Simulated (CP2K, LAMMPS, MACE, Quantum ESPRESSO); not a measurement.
# Pressure against volume in a static frame of amorphous polyisobutylene (as short chains C10H22) from 250 K (128 atoms), MACE MPA-0 medium

Density of this cell: 0.886 g/cm³. The cell holds 128 atoms: 40 C and 88 H. Cell: a = 10.218 Å, b = 10.218 Å, c = 10.218 Å, α = 90.0°, β = 90.0°, γ = 90.0°. 4 polyisobutylene chains of 2 units with methyl end groups placed at random, at 0.886 g/cm³; overlaps pushed apart, then 20 ps at 800 K with MMFF94 bonds, angles, torsions, charges and radii (Halgren, J. Comput. Chem. 17, 490 (1996)) in harmonic and 12-6 forms. Snapshot after 30 ps at 250 K and fixed volume. Then the atoms were relaxed with MACE MPA-0 medium in the fixed cell. Then the atoms were relaxed with CP2K double zeta, PBE+D3(BJ).

Calculated with MACE MPA-0 medium: MACE MPA-0 medium, trained on PBE(+U) plane-wave data, no dispersion term. The unchanged cell has V0 = 8.3335 Å³ an atom and P0 = 3.349 GPa. It is scaled evenly, and CP2K double zeta, PBE+D3(BJ) relaxes the atoms at each volume before the single point.

| volume (Å³/atom) | pressure (GPa) |
| --- | --- |
| 7.8335 | 4.854 |
| 8.0835 | 4.018 |
| 8.5835 | ? |
| 8.8335 | 2.256 |

Task: Fit a second-order expansion in ln V to the rows given and interpolate to the withheld row.

**Working.**

To second order in u = ln(V/V0), P = P0 − B u + ½ B B′ u², with B the bulk modulus at V0 and B′ its pressure derivative. So v = (P − P0)/u is a line in u, with intercept −B and slope ½ B B′.

```
         u   v (GPa)
-0.0618754  -24.3215
-0.0304592  -21.9572
 0.0582689  -18.7544
```

With n = 3: mean u = -0.0113552, mean v = -21.6777, Σ(u − ū)² = 0.0077648, Σ(u − ū)(v − v̄) = 0.34243. Slope b = 0.34243 / 0.0077648 = 44.101; intercept a = v̄ − b ū = -21.177.

So B = 21.2 GPa and B′ = 2b/B = 4.2. At the withheld volume u = 0.02956, v = a + b u = -19.87 GPa, and P = P0 + u v.

Prediction at 8.5835: 2.762 GPa. The run gave 2.747 GPa, so the fit is high by 0.015 GPa (0.53 % of the value).

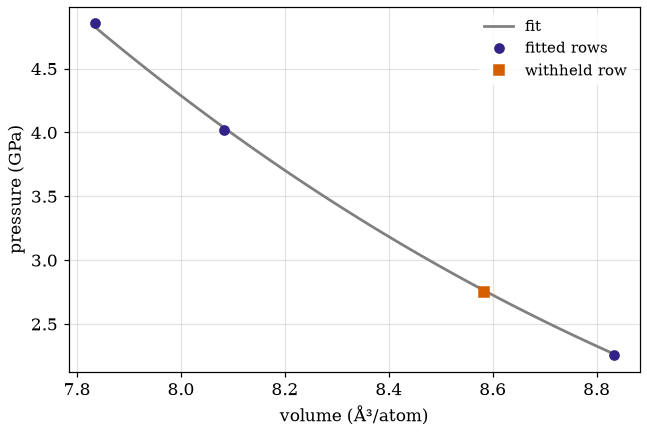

The fit, the rows that it rests on and the withheld row.

B′ = 4.2 rests on three points. Among the rows given, the largest miss of the fit is at 7.8335, by 0.026 GPa (0.99 % of the range of the table).

Limits: Static cells at zero temperature, with the cell shape held. The atoms follow CP2K double zeta, PBE+D3(BJ), not this level's own minimum.

Wall times in the study that this comes from, which may hold more runs than are used here (H11C5, 128 atoms), on shared hosts:

| program | run | level | k-mesh | basis | hardware | runs | wall time |
| --- | --- | --- | --- | --- | --- | --- | --- |
| CP2K | relaxation | PBE+D3(BJ) | 1×1×1 | DZVP-MOLOPT-SR-GTH | 4 MPI ranks of Arm Neoverse V1 | 5 | 9.2 to 16 min each |

[Logs are printed without paths, hosts, clocks, repeated set-up lines and the standing remarks that a program may print on its own settings, such as how far it seeks lower states.]

[Hosts, paths, dates, database ids (printed as entryN), source tags and the programs' standing remarks are cut or masked in the printed files.]

[The MMFF94 radii named for the starting cell were scaled by 0.96; in molecules described by MMFF94, hydrogen bound to N, O or S took a small fixed 12-6 site in their place.]

[This study's Quantum ESPRESSO runs used version 7.5.]
